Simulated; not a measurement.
# Electron bands of PbI₂

PbI₂ (space group P3̄m1, No. 164); a = 4.555 Å and c = 6.977 Å. The plot shows bands calculated with the PBE functional (a plane-wave cutoff of 420 eV and 6 × 6 × 4 k-points). Dots are the computed points. Zero is the top of the valence band.

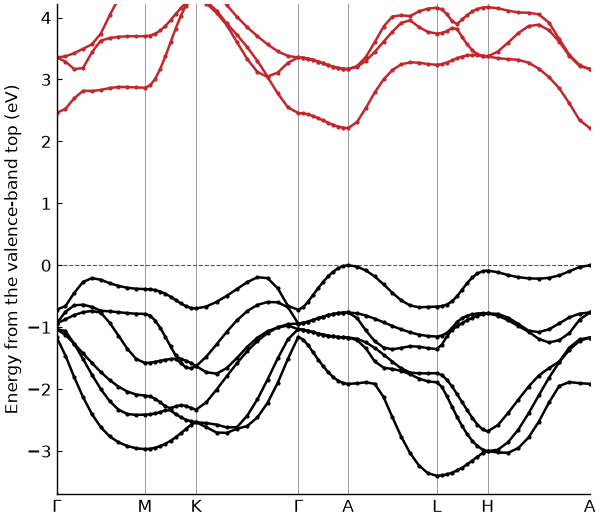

Both band edges lie at A on this path. The gap is 2.22 eV and direct on this path, to within 0.01 eV. The top valence bands (6 of them) reach down to −3.4 eV. PBE as a rule gives too small a gap, so the measured one is probably larger. No spin–orbit coupling is included, which for Pb and I changes the bands noticeably.

The run (SCF and bands, PBE, PbI2, 3 atoms, k-mesh 6×6×4, cutoff 420 eV) took 7.7 s on 1 × NVIDIA H100 80GB HBM3 (shared by up to 6 runs) with 3 threads of AMD EPYC 7R13 (Zen 3), shared host.
